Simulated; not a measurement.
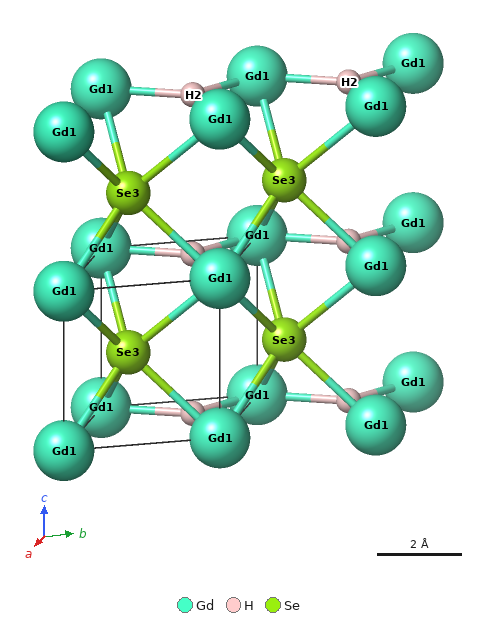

Figure 1. The input geometry (ball-and-stick view of the cell of the calculation, repeated 1 × 2 × 2, seen slightly off an axis; atoms are numbered from 1 in the order of the input). An atom can appear more than once, as a periodic image.

**GdHSe: single-point calculation**

- system: GdHSe (P-6m2, 3 atoms in the cell)
- method: DFT PBEsol+U, scalar-relativistic, plane waves, PAW, Ueff = 6 eV on Gd f, spin-polarised

The structure derives from a Materials Project entry. Figures and captions count atoms from 1; the log counts them from 0 in places.

### Log
```
Gd: projections on atomic orbitals take those of the free atom [Kr 4d10] 4f7 5s2 5p6 5d1 6s2, of charge +0.00 (hamiltonian.pseudopotentials.projection_atoms); the dataset's partial waves leave at most 2.5e-4 of an orbital's norm unspanned inside its sphere
H: projections on atomic orbitals take those of the free atom 1s1, of charge +0.00 (hamiltonian.pseudopotentials.projection_atoms); the dataset's partial waves leave at most 1.2e-11 of an orbital's norm unspanned inside its sphere
Se: projections on atomic orbitals take those of the free atom [Ar] 3d10 4s2 4p4, of charge +0.00 (hamiltonian.pseudopotentials.projection_atoms); the dataset's partial waves leave at most 2.3e-6 of an orbital's norm unspanned inside its sphere
Engine: dft, aarch64-unknown-linux-gnu
Pseudopotentials: kind: paw
Pseudopotential: Gd, paw, valence charge 18, recommended cutoff 420 eV (normal), Gd.paw
Pseudopotential: H, paw, valence charge 1, recommended cutoff 420 eV (normal), H.paw
Pseudopotential: Se, paw, valence charge 16, recommended cutoff 420 eV (normal), Se.paw
Functional definition: PBEsol
  exchange = pbesol_x
  correlation = pbesol_c
Crystal: 3 atoms, lattice volume = 52.197 Å³
Basis set: ecut = 420 eV, 1057 PW (Γ), exchange–correlation on 54×54×54 points (8 copies of the dense FFT grid, shifted against one another)
Bands: 26, of which v1, the nominal top of the filled ones, is band 18 counted from 1 (17 counted from 0)
Symmetry: 12 space group operations
Space group: P-6m2 (ITA 187), of the structure as read, at distance tolerance 3.7e-5 Å
Magnetic group: BNS 187.209 (UNI 1439), of the structure as read, at distance tolerance 3.7e-5 Å
k-points: 21 of 144 (time reversal used)
Non-local potential: Gd, projectors of the file, l = 0: 3, l = 1: 2, l = 2: 2, l = 3: 3
Non-local potential: H, projectors of the file, l = 0: 2, l = 1: 1
Non-local potential: Se, projectors of the file, l = 0: 2, l = 1: 2, l = 2: 3, l = 3: 1
PAW form: soft (Blöchl's): semilocal exchange-correlation on the pseudo side does not see the compensation charge
PAW frozen core: Gd, regenerated for the run's functional, and the local potential with it (the file was generated under x = pbe(κ = 0.804, μ = 0.2195149727645171), c = pbe(β = 0.06672455060314922))
PAW frozen core: Se, regenerated for the run's functional, and the local potential with it (the file was generated under x = pbe(κ = 0.804, μ = 0.2195149727645171), c = pbe(β = 0.06672455060314922))
PAW one-centre angular grid: Gd, 590 points (default); XC on 64 Gauss nodes
PAW one-centre angular grid: H, 110 points (default); XC on 64 Gauss nodes
PAW one-centre angular grid: Se, 590 points (default); XC on 64 Gauss nodes
Initial density: superposition of atomic densities (chi_scale 0.1, normalization cell, long waves kept (reshape's long-wave potential 0.00 eV rms))
Starting moments: Σ|m| = 7 μB on 1 of 3 sites
Initial wavefunctions: pseudopotential atomic-orbital guess
Functional: x = pbesol(κ = 0.804, μ = 0.12345679012345678), c = pbesol(β = 0.046)
SCF iter   1: F=—  HF=-14670.923165 eV  |F-HF|=—  |Δ(HF+E_count)|=         —  Δρ=2.21e-1 (↑2.09e-1 ↓2.21e-1)  dr2=6.44e0  dr2_m=2.13e1  M=7.012 μB ∫|m|=7.453 μB  β_m=1.00  ethr=3.10e-3  ⟨swp⟩=5.1  Hψ=4210  notcnv=0
preconditioner: auto → Kerker (q_TF=auto, 2.552 Å⁻¹)  [metal: Δε(μ)=0.033 eV  Ē_g=12.901 eV  σ=0.100 eV  W_gap=0.19  n_scr=20 (ndim 8)  ℏωp=24.6 eV  f_vac=0.000  D(μ)=0.16/eV (n_scr^D=0)]
spin=Collinear: Kerker preconditioning applied to the charge; magnetization (m = ρ↑ − ρ↓) channel mixes plain (no charge-response kernel on spin).
SCF iter   2: F=—  HF=-14666.353787 eV  |F-HF|=—  |Δ(HF+E_count)|=    4.57e0  Δρ=3.81e-2 (↑3.05e-2 ↓3.81e-2)  dr2=3.11e0  dr2_m=1.58e-1  M=7.000 μB ∫|m|=7.315 μB  β_m=1.00  ethr=3.10e-3  ⟨swp⟩=2.3  Hψ=2338  notcnv=0  defer=100
preconditioner: auto → Resta (q_TF=auto, 2.552 Å⁻¹)  ε∞=4.5  [insulator: Δε(μ)=0.979 eV  Ē_g=13.105 eV  σ=0.100 eV  W_gap=1.00  n_scr=20 (ndim 8)  ℏωp=24.6 eV  f_vac=0.000  D(μ)=0.00/eV (n_scr^D=0)  ε∞_Penn≈4.5]
spin=Collinear: Resta preconditioning applied to the charge; magnetization (m = ρ↑ − ρ↓) channel mixes plain (no charge-response kernel on spin).
SCF iter   3: F=—  HF=-14668.697181 eV  |F-HF|=—  |Δ(HF+E_count)|=    2.34e0  Δρ=9.01e-3 (↑9.01e-3 ↓8.52e-3)  dr2=1.96e-1  dr2_m=1.92e-3  M=7.000 μB ∫|m|=7.224 μB  β_m=1.00  ethr=3.10e-3  ⟨swp⟩=3.1  Hψ=1935  notcnv=0  defer=99
SCF iter   4: F=—  HF=-14670.496733 eV  |F-HF|=—  |Δ(HF+E_count)|=    1.80e0  Δρ=6.57e-3 (↑6.57e-3 ↓6.14e-3)  dr2=5.73e-2  dr2_m=2.62e-4  M=7.000 μB ∫|m|=7.195 μB  β_m=1.00  ethr=5.60e-4  ⟨swp⟩=2.8  Hψ=2507  notcnv=0  defer=78
SCF iter   5: F=—  HF=-14671.348763 eV  |F-HF|=—  |Δ(HF+E_count)|=   8.52e-1  Δρ=3.38e-3 (↑3.38e-3 ↓1.96e-3)  dr2=8.08e-3  dr2_m=9.95e-4  M=7.000 μB ∫|m|=7.190 μB  β_m=0.30  ethr=1.64e-4  ⟨swp⟩=2.8  Hψ=2222  notcnv=0  defer=78
Mixer restart at iter 5: flushing history
spin-set hold released at iteration 5 (site moments contracting): the magnetisation degrees of freedom join the quasi-Newton model from the next iteration; the mixer history was flushed
SCF iter   6: F=—  HF=-14671.739719 eV  |F-HF|=—  |Δ(HF+E_count)|=   3.91e-1  Δρ=2.14e-3 (↑2.14e-3 ↓1.90e-3)  dr2=3.28e-3  dr2_m=8.27e-4  M=7.000 μB ∫|m|=7.188 μB  β_m=0.65  ethr=2.31e-5  ⟨swp⟩=2.1  Hψ=1937  notcnv=0  defer=76
SCF iter   7: F=—  HF=-14672.139835 eV  |F-HF|=—  |Δ(HF+E_count)|=   4.00e-1  Δρ=2.95e-3 (↑2.95e-3 ↓3.51e-4)  dr2=3.12e-3  dr2_m=1.18e-3  M=7.000 μB ∫|m|=7.183 μB  β_m=0.56  ethr=9.36e-6  ⟨swp⟩=2.8  Hψ=2204  notcnv=0  defer=76
SCF iter   8: F=—  HF=-14672.135713 eV  |F-HF|=—  |Δ(HF+E_count)|=   4.12e-3  Δρ=6.85e-4 (↑6.85e-4 ↓5.62e-4)  dr2=5.49e-5  dr2_m=1.76e-4  M=7.000 μB ∫|m|=7.185 μB  β_m=0.74  ethr=8.91e-6  ⟨swp⟩=2.4  Hψ=2041  notcnv=0  defer=72
SCF iter   9: F=—  HF=-14672.135869 eV  |F-HF|=—  |Δ(HF+E_count)|=   1.56e-4  Δρ=2.30e-4 (↑2.30e-4 ↓1.57e-4)  dr2=1.53e-5  dr2_m=1.55e-5  M=7.000 μB ∫|m|=7.185 μB  β_m=0.87  ethr=1.57e-7  ⟨swp⟩=2.0  Hψ=1996  notcnv=0  defer=72
SCF iter  10: F=—  HF=-14672.135881 eV  |F-HF|=—  |Δ(HF+E_count)|=   1.25e-5  Δρ=3.18e-5 (↑3.18e-5 ↓2.82e-5)  dr2=3.13e-6  dr2_m=2.73e-8  M=7.000 μB ∫|m|=7.186 μB  β_m=0.73  ethr=4.36e-8  ⟨swp⟩=2.0  Hψ=1780  notcnv=0  defer=70
SCF iter  11: F=—  HF=-14672.135878 eV  |F-HF|=—  |Δ(HF+E_count)|=   3.05e-6  Δρ=1.37e-5 (↑1.37e-5 ↓1.36e-5)  dr2=5.21e-7  dr2_m=1.01e-8  M=7.000 μB ∫|m|=7.186 μB  β_m=0.86  ethr=8.95e-9  ⟨swp⟩=2.0  Hψ=1759  notcnv=0  defer=70
SCF iter  12: F=-14672.135879 eV  HF=-14672.135879 eV  |F-HF|=1.42e-9  |Δ(HF+E_count)|=   1.68e-7  Δρ=2.17e-6 (↑1.92e-6 ↓2.17e-6)  dr2=1.45e-8  dr2_m=7.26e-11  M=7.000 μB ∫|m|=7.186 μB  ethr=2.86e-10  ⟨swp⟩=9.8  Hψ=5772  notcnv=0
SCF 1 converged in 12 iterations: F = -14672.135879 eV  dr2 = 1.45e-8
  greatest PAW one-centre occupation: 1.000 electrons in one spin orbital (limit 2), on the Se atom at site 2 (counted from 0), in its partial waves of l = 2
```

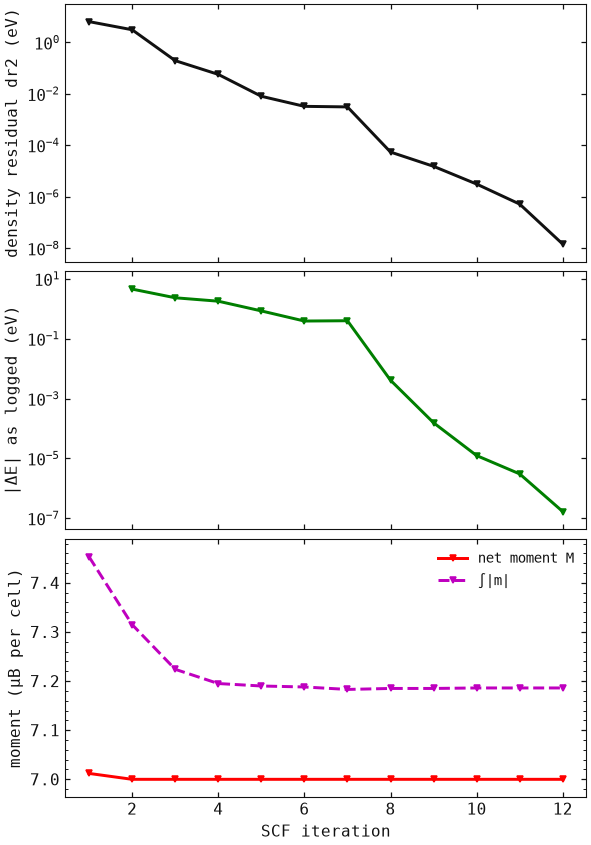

Figure 2. Convergence of the self-consistent field: density residual dr2, size of the energy change and magnetic moment against the SCF iteration. The residual falls at every step. The net moment stays at 7.0 μB per cell.

```
SCF converged after 12 iterations
Magnetization: 7.0000 μB (21.0000 up, 14.0000 down)
Absolute magnetization: 7.1825 μB (∫|ρ↑−ρ↓|, with the PAW one-centre terms)
Spin contamination: 0.0115 ħ² per cell (⟨S²⟩ above its minimum at these occupations)
Per-site moments (μB) at R_I (Å): [(6.851656273550362, 0.9286763811307069), (-0.020380338816318972, 0.9286763811307069), (-0.06154009855979423, 1.2372578767878704)]
Free energy (F): -14672.135879 eV
Harris-Foulkes:  -14672.135879 eV  (|F-HF|=1.42e-9)
Internal energy: -14672.135879 eV  (E = F + TS)
E sigma→0 (E₀):  -14672.135879 eV
Fermi energy:    12.239021 eV
--- Per-component energies (eV) ---
  E_band       = -377.059498
  E_kinetic    = 537.647944
  E_local      = -4233.296032  (includes V_loc(G=0)·N_el)
  E_nonlocal   = -303.625005
  E_hartree    = 1946.841216
  E_xc         = -346.185519
  E_vxc        = -365.146006  (∫ρ·V_xc dr)
  E_hubbard    = 0.102545  (on-site DFT+U / exact-exchange correction)
  E_vhub       = -20.875474  (the Hubbard potential's part of the band-sum identity)
  E_paw        = -8213.082499  (= ΣΔE_a)
  E_vpaw       = 114.557790  (= ΣTr[D̂ρ^β])
  E_aug_tail   = -0.001885  (compensation charges beyond the density's cutoff)
  E_ewald      = -4062.206266
  E_core_change = 1.669621  (= ΣΔE_core)
  E_smearing   = -0.000000  (= −TS)
  E_closure    = -0.000000  (closes the sum)
  Σ components = -14672.135879   (vs F -14672.135879, Δ=0.00e0)
--- Forces (eV/Å), atoms counted from 1 ---
  atom   1  Gd     0.00000000    -0.00000000     0.00000000
  atom   2  H      0.00000000    -0.00000000     0.00000000
  atom   3  Se     0.00000000    -0.00000000     0.00000000
  max |Σ_I F_I| component: 1.12e-16 eV/Å
--- Stress (GPa, compression-positive) ---
       -3.776932      -0.000000      -0.000000
       -0.000000      -3.776932       0.000000
       -0.000000       0.000000      -4.058273
  P = ⅓ Tr σ = -3.8707 GPa (-38.707 kbar)
--- Band table (eV; the first three rows and the last of 42) ---
  k-point 0 ↑: bands = ["-35.4180", "-35.4156", "-35.4156", "-35.3937", "-35.3937", "-33.2495", "-10.5858", "-10.4812", "-10.4812", "-1.4524", "3.9546", "4.0143", "4.0288", "4.0288", "4.0350", "4.0350", "4.0991", "8.0258", "9.9759", "9.9759", "10.1128", "12.7850", "15.2162", "15.2162", "15.3628", "15.3628"]
  k-point 1 ↑: bands = ["-35.4178", "-35.4156", "-35.4156", "-35.3937", "-35.3937", "-33.2462", "-10.6991", "-10.4728", "-10.4728", "-1.0610", "3.9573", "4.0038", "4.0202", "4.0202", "4.0473", "4.0473", "4.0993", "6.5215", "10.2081", "10.2081", "11.1011", "13.5894", "13.5894", "13.8413", "15.9245", "15.9245"]
  k-point 2 ↑: bands = ["-35.4176", "-35.4156", "-35.4156", "-35.3936", "-35.3936", "-33.2430", "-10.8081", "-10.4644", "-10.4644", "-0.6107", "3.9579", "4.0083", "4.0083", "4.0134", "4.0634", "4.0634", "4.0994", "5.4000", "10.4415", "10.4415", "11.6931", "13.0816", "13.0816", "15.1360", "15.1360", "16.5714"]
  k-point 20 ↓: bands = ["-35.4282", "-35.4266", "-35.4264", "-35.4040", "-35.4040", "-30.1456", "-8.5002", "-8.4913", "-8.4711", "-0.5985", "7.7476", "8.3185", "8.8634", "9.4455", "14.8784", "15.1725", "15.2144", "15.2237", "15.2712", "15.2841", "15.2892", "16.3482", "16.4839", "17.5707", "18.2158", "18.9078"]
Occupation matrices written to [file]
--- Löwdin populations: 3 sites ---
  site symbol       q [e]    m [muB]
     0     Gd     17.5560     7.1097
     1      H      1.1764    -0.0320
     2     Se     16.2268    -0.0794
  spilling = 0.001165 (of n_electrons = 35.000000)
--- Occupation matrices: 1 shell (run DFT+U table (all-electron-ortho-atomic); ε = 1.02e-4) ---
  Gd0 f_4F: site group D3h (-6m2)
  Gd0 f_4F up     Tr n = 6.9963  λ = 0.999 0.999 0.999 1.000 1.000 1.000 1.000  [y(3x2-y2) 1.00 A1'(1.00) | 2× xz2 0.50 E'(1.00) | 4× z3 0.25 E''(0.50)]
  Gd0 f_4F dn     Tr n = 0.0306  λ = 0.001 0.002 0.004 0.004 0.005 0.005 0.009  [x(x2-3y2) 1.00 A2'(1.00) | z3 1.00 A2''(1.00) | 2× z(x2-y2) 0.50 E''(1.00) | 2× xz2 0.50 E'(1.00) | y(3x2-y2) 1.00 A1'(1.00)]
  Tr n, λ and their labels are of the run-group-symmetrised matrices; stabiliser: 12 of 24 elements of G0×{1,Θ} (closed), max defect 6.0e-15 at τ = 2.2e-5
```

### File populations.tsv
```
# site	symbol	l	j	q_up	q_dn
# orbitals = lowdin
# n_electrons = 35.000000
# spilling = 0.001165
# projection_atom_Gd: [Kr 4d10] 4f7 5s2 5p6 5d1 6s2
# projection_atom_H: 1s1
# projection_atom_Se: [Ar] 3d10 4s2 4p4
0	Gd	0_5S	-	0.987207	0.989770
0	Gd	0_6S	-	0.215193	0.203756
0	Gd	1_5P	-	2.994081	2.990942
0	Gd	2_5D	-	1.138943	1.001507
0	Gd	3_4F	-	6.997439	0.037200
1	H	0_1S	-	0.572207	0.604188
2	Se	0_4S	-	0.840612	0.844733
2	Se	1_4P	-	2.233157	2.308428
2	Se	2_3D	-	4.999936	4.999925
```

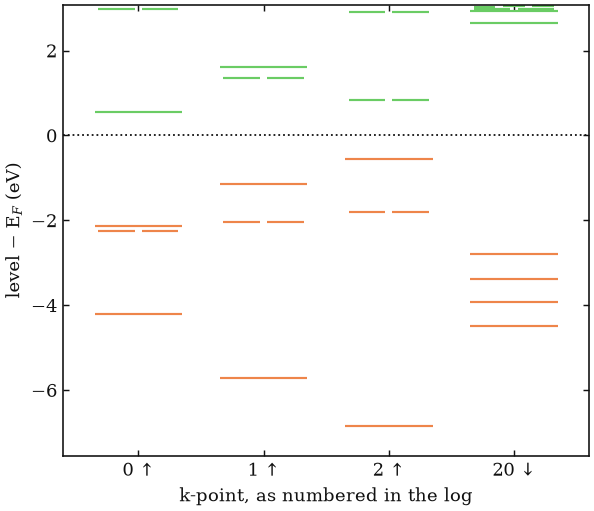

Figure 3. Kohn–Sham levels near the Fermi level (dotted) at the few k-points that the log prints; levels within 0.02 eV of each other stand side by side. Among these points the highest filled and lowest empty levels are 1.09 eV apart, which is the gap on the mesh.

This output came from the following input.

### The input
```yaml
crystal:
  lattice:
    - [3.89942952, 0.0, 0.0]
    - [-1.94971476, 3.37700502, 0.0]
    - [0.0, 0.0, 3.9638172]
  atoms:
    - { symbol: Gd, position: [0.0, 0.0, 0.0], spin: 7.0 }
    - { symbol: H, position: [0.3333333333, 0.6666666667, 0.0] }
    - { symbol: Se, position: [0.6666666667, 0.3333333333, 0.5] }
basis:
  ecutwfc: 420
kpoints:
  mp_grid: { grid: [6, 6, 4] }
hamiltonian:
  xc: pbesol
  hubbard: { sites: [{ species: Gd, l: f, u_eff: 6.0 }] }
scf:
  occupations: { method: gaussian, width: 0.1 }
  lower_state_search: "off"
output:
  forces: true
  stress: true
  eigenvalues: true
  populations: true
  hubbard: { sites: [{ species: Gd, l: f }] }
magnetization:
  spin_polarized: true
```

Launched with:
```bash
dft run input.yaml --threads 8 --pin off --max-ram 14336MiB --backend cpu --events-out ev --progress --plain --runs-dir out
```

### Summary

- outcome: converged
- space group (tolerance 0.01 Å): P-6m2 (187)
- electrons treated: 35
- free energy: −14672.1359 eV
- Fermi energy: 12.239 eV
- gap on the k-point mesh: 1.09 eV
- net moment of the cell: 7.00 μB
- integrated absolute moment: 7.18 μB
- pressure: −3.87 GPa
- largest force (length of the vector): under 0.001 eV/Å
- hardware: 8 threads of Arm Neoverse V1, 24 GiB of memory available, shared host
- wall time: 2.1 s (CPU time 13 s)
- peak memory: 0.47 GiB

### Notes

The electronic state found may not be the lowest one. DFT+U on an f shell has many self-consistent states, and spin–orbit coupling is left out here.
